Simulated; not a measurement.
# NaGeH (singlet): inputs that go wrong at angle Na2–Ge1–H3 = 154.1°

2 inputs are run for NaGeH (singlet) as typed; the log has to tell whether the result can be used and what must change.

Program: an electronic-structure code, Gaussian basis. Level of theory: the settings change from run to run. These are calculated values, not measurements.

28 further runs of the same task are left out: 16 for a known fault of the program, 10 that didn't finish, 2 set aside as unsound or not needed. Runs told in other sessions of the task aren't counted.

### 1 The geometry

The geometry derives from a PBE0/def2-TZVP stationary point (not a proven minimum). One angle is set to the value named; bond lengths are kept. No spin-orbit coupling is included. The filled d shell of Ge may be among the frozen orbitals whatever the setting's name suggests.

3 atoms, charge 0, spin multiplicity 1.

Atoms are counted from 1 here; the program's logs count them from 0.

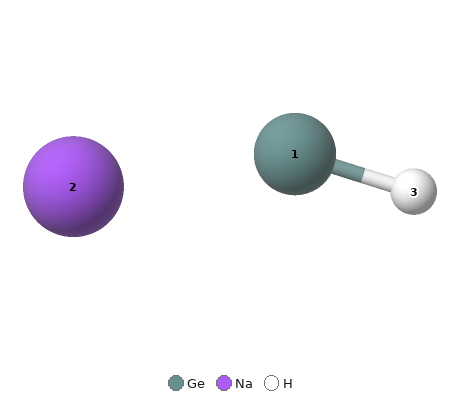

The structure; germanium teal, sodium purple, hydrogen white; atoms are numbered from 1 in the order of the file.

### 2 Try 1

Contents of in.yaml:

```yaml
crystal:
  periodic: [false, false, false]
  atoms:
    - {symbol: Ge, position_ang: [0.000000, 0.068621, 0.531091]}
    - {symbol: Na, position_ang: [0.000000, -1.519409, -1.885933]}
    - {symbol: H, position_ang: [0.000000, 1.450788, 1.354843]}
basis:
  gaussian: {orbitals: 6-31G}
correlation: {method: sc_nevpt2, electrons: outside_noble_gas, active_space: {window: {electrons: 2, orbitals: 2}}}
scf: {lower_state_search: off}
magnetization: {spin_polarized: true, initial_magnetization: 0}
```

Launch:

```
$ dft run in.yaml --threads 1 --pin off --events-out ev --progress --plain --max-ram 2393MiB
```

Output:

```text
Error: invalid value for `correlation.active_space`: it starts from restricted Hartree–Fock orbitals; set hamiltonian.xc: hf without magnetization.spin_polarized
```

It took 0.03 s on 1 thread of Arm Neoverse V1, shared host.

Diagnosis: The run was refused. An active space is asked on unrestricted orbitals. To mend it, drop spin_polarized: true.

### 3 Try 2

Contents of in.yaml:

```yaml
crystal:
  periodic: [false, false, false]
  atoms:
    - {symbol: Ge, position_ang: [0.000000, 0.068621, 0.531091]}
    - {symbol: Na, position_ang: [0.000000, -1.519409, -1.885933]}
    - {symbol: H, position_ang: [0.000000, 1.450788, 1.354843]}
basis:
  gaussian: {orbitals: def2-mTZVP}
magnetization: {spin_polarized: false}
correlation: {method: mp2, frozen_orbitals: {Ge: 20}}
```

The command is unchanged.

Output:

```text
Functional definition: HF
  name "HF"
  cite "Fock, Z. Phys. 61, 126 (1930) doi:10.1007/BF01340294"
  parent pbe
  exchange = exact_x
  correlation = 0
Error: "frozen_orbitals" has no count for Na
```

Wall time 0.06 s (1 thread of Arm Neoverse V1, shared host).

What is wrong: The run was refused. The frozen-orbital counts are incomplete or too large. To mend it, leave frozen_orbitals out, or give each element a count that its core has.

### 4 How the runs ended

```
try                  level    ended                                                  cause    time
  1      NEVPT2(2,2)/6-31G  refused      an active space is asked on unrestricted orbitals  0.03 s
  2  MP2 on RHF/def2-mTZVP  refused  the frozen-orbital counts are incomplete or too large  0.06 s
```

2 refused.
